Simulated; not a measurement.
CeSb

```
CELL_PARAMETERS angstrom
6.39900 0.00000 0.00000
0.00000 6.39900 0.00000
0.00000 0.00000 6.39900
ATOMIC_POSITIONS crystal
Ce 0.00000 0.00000 0.00000
Ce 0.50000 0.50000 0.00000
Ce 0.50000 0.00000 0.50000
Ce 0.00000 0.50000 0.50000
Sb 0.50000 0.00000 0.00000
Sb 0.00000 0.50000 0.00000
Sb 0.00000 0.00000 0.50000
Sb 0.50000 0.50000 0.50000
```

Space group Fm-3m; computed pressure about −3 GPa in this cell; the SCF solution may not be the lowest one; no Hubbard U on the f states and no spin–orbit coupling; spin-polarised.

Theory: Kohn-Sham DFT of a periodic cell, PBEsol, built-in PAW.

In a PAW calculation such maps are meaningful between the atoms, not at the nuclei.

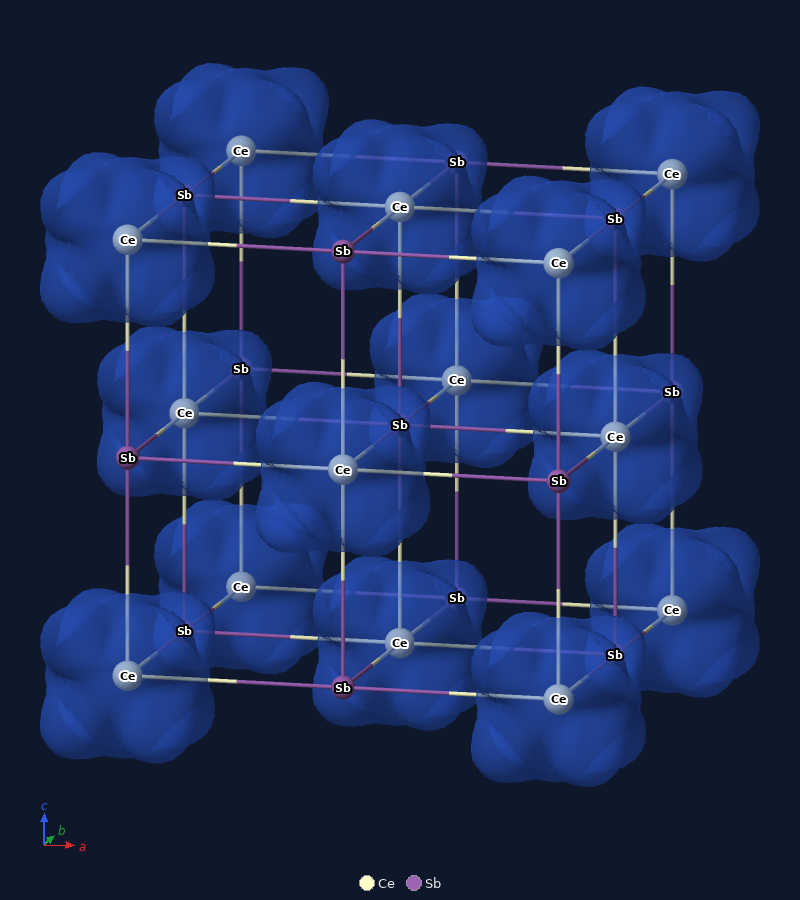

Figure 1. Isosurfaces of the spin density (up minus down) at +0.008 (blue) and −0.008 e/Å³ (red), seen slightly off an axis. Sticks mark near contacts.

### Where is the spin, and how is it ordered?

The spin density sits on Ce: +0.8 μB (×4) in one cell of 8 atoms: parallel moments, as they must be, since the calculation's own cell holds one magnetic site. The cell of the calculation (2 atoms) carries 0.9 μB of net spin moment. Only one sign reaches the isovalue.

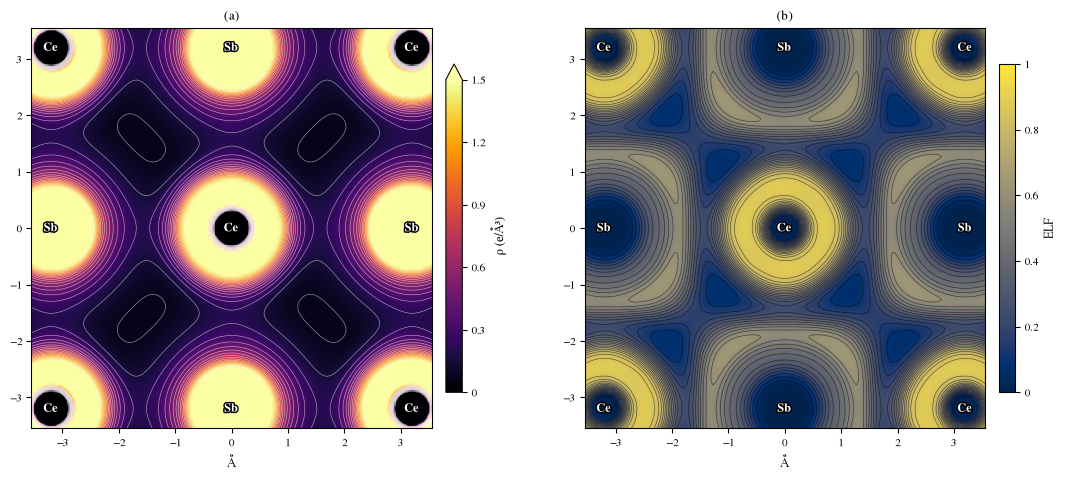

Figure 2. (a) valence electron density; (b) electron localisation function on the (100) plane of the conventional cell.

### Read the bonding off the picture.

- The section cuts through Ce and Sb sites.
- Ce–Sb (3.20 Å): ρ is about 0.21 e/Å³ halfway; the ELF peaks at about 0.60 in the valence shell of Sb, 1.3 Å from its nucleus, and drops to about 0.25 between the two atoms: no shared electron pair shows on this line.
- Between the atoms the lowest density in this plane is 0.07 e/Å³.
- The features right at Ce lie inside the PAW spheres, where the map follows smoothed inner orbitals and isn't to be read closely.

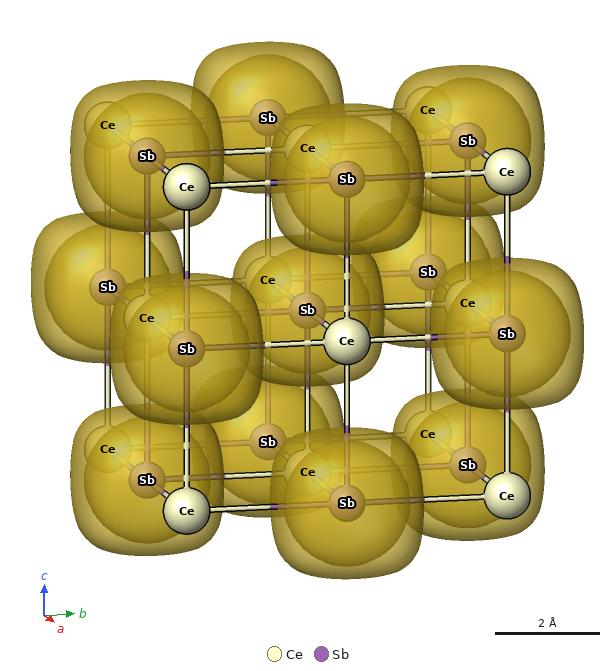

Figure 3. Isosurface of the electron localisation function at 0.55 (yellow), seen slightly off an axis. Core shells and regions of very low density are left out. Sticks mark near contacts.

### Describe the localisation domains.

At this value the surface marks out four regions wrapped around Sb (the valence shell of each), counted in one cell of 8 atoms. Regions shared between cells count once.

Timing: the PBEsol single point behind this (2 atoms in its input) needed 4.5 s on 2 threads of Arm Neoverse V1, with a peak memory of 0.41 GiB. Command: `dft run input.yaml --threads 2 --pin off --max-ram 5632MiB --backend cpu --events-out ev --progress --plain --runs-dir out`. The host was shared, so the time is rough. The program was a development build.
